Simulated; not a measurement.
# ZrO₂: thermopower of holes and electrons

ZrO₂ in the monoclinic space group P2₁/c, a = 5.128 Å, b = 5.211 Å, c = 5.296 Å and β = 99.6°. Bands from the unnamed code (r²SCAN, 6 × 6 × 6 k-points) were interpolated to a fine mesh. The curves assume rigid bands and one relaxation time τ for all carriers. The cell was relaxed with PBEsol.

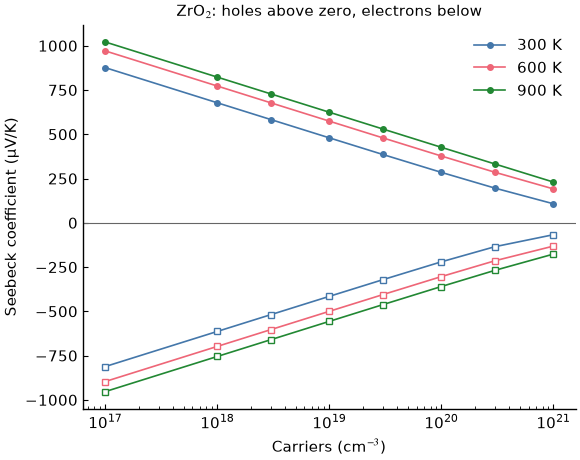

At 300 K and 10²⁰ carriers per cm³, S is 285 µV/K for holes and −220 µV/K for electrons. The larger value goes with the band edge that holds more states: the density-of-states masses at 300 K are 4.0 m_e for holes and 2.8 m_e for electrons, all valleys counted. Between 10¹⁸ and 10¹⁹ cm⁻³ |S| of holes falls by 198 µV/K, close to (k_B/e) ln 10 = 198 µV/K, the step per tenfold doping when carriers are few enough for Boltzmann statistics. At every doping shown |S| is larger at 900 K than at 300 K. A crystal with so wide a gap can hardly be doped like this; the curves show what its bands alone would give. The bands have no spin–orbit coupling, which in a crystal with Zr shifts and splits the band edges somewhat.

Values given without a source come from calculations.

Wall times in the study that this comes from, which may hold more runs than are used here (unnamed code, r2SCAN, ZrO2, 12 atoms, k-mesh 4×4×4, cutoff 600 eV), all on 4 threads of Intel Xeon Platinum 8488C (Sapphire Rapids), shared host:

| run | dense mesh | runs | wall time |
| --- | --- | --- | --- |
| SCF | – | 1 | 13 s |
| SCF, dense-mesh levels and bands, from a saved state | 6×6×6 | 1 | 22 s |
| SCF and states at listed k-points, from a saved state | – | 3 | 8.2 to 36 s each |

Each time is that of one step. Some steps read the files of earlier runs, which need not all be listed here.
